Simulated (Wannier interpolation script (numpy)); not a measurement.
# Spin Hall conductivity of Hf as the cell is strained

Hafnium (Hf), hexagonal, space group P6₃/mmc (No. 194), a = 3.197 Å and c = 5.058 Å. The run is a PBE calculation with spin–orbit coupling in Quantum ESPRESSO; Wannier functions (5 × 5 × 3 k-points) carry it to the 90 × 90 × 54 points of the sum, with Fermi occupations at 300 K. Here σ^z_xy means spin along z carried along x by a field along y, in units of (ħ/e) S/cm; papers that use ħ/2e print twice the number. Here x lies along a and z along c. The other runs stretch or squeeze this cell along z and keep its volume.

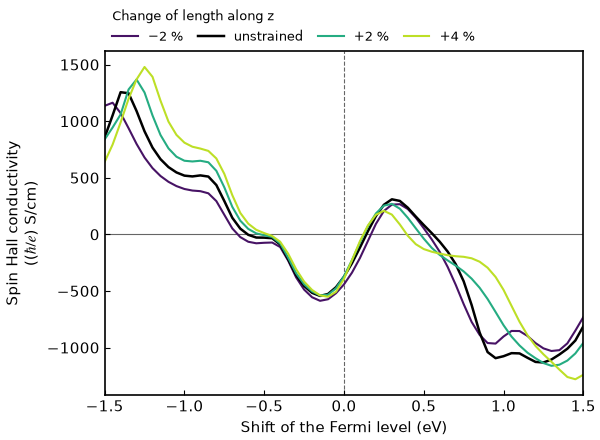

| change of length along z | spin Hall conductivity σ^z_xy at the Fermi level ((ħ/e) S/cm) |
| --- | --- |
| −2 % | −442 |
| unstrained | −374 |
| +2 % | −370 |
| +4 % | −393 |

At the Fermi level the spin Hall conductivity σ^z_xy doesn't change in one direction: it is highest, −370 (ħ/e) S/cm, at +2 % and lowest, −442 (ħ/e) S/cm, at −2 %. Each curve has its own Fermi level as zero. What impurities add to the effect isn't part of this sum.

Wall times in the study that this comes from, which may hold more runs than are used here (PBE, spin-orbit, Hf, 2 atoms, cutoff 666.7 eV), on shared hosts:

| program | run | k-mesh | hardware | runs | wall time |
| --- | --- | --- | --- | --- | --- |
| Quantum ESPRESSO's pw.x | SCF | 8×8×4 | 4 MPI ranks of Arm Neoverse V2 | 4 | 24 to 25 s each |
| Quantum ESPRESSO's pw.x | states at fixed density | 5×5×3 | 4 MPI ranks of Arm Neoverse V2 | 4 | 1.7 min each |
| Wannier interpolation script | sums over meshes up to 90×90×54 | 5×5×3 | 4 threads of Arm Neoverse V2 | 4 | 39 s each |

Each time is that of one step. Some steps read the files of earlier runs, which need not all be listed here.
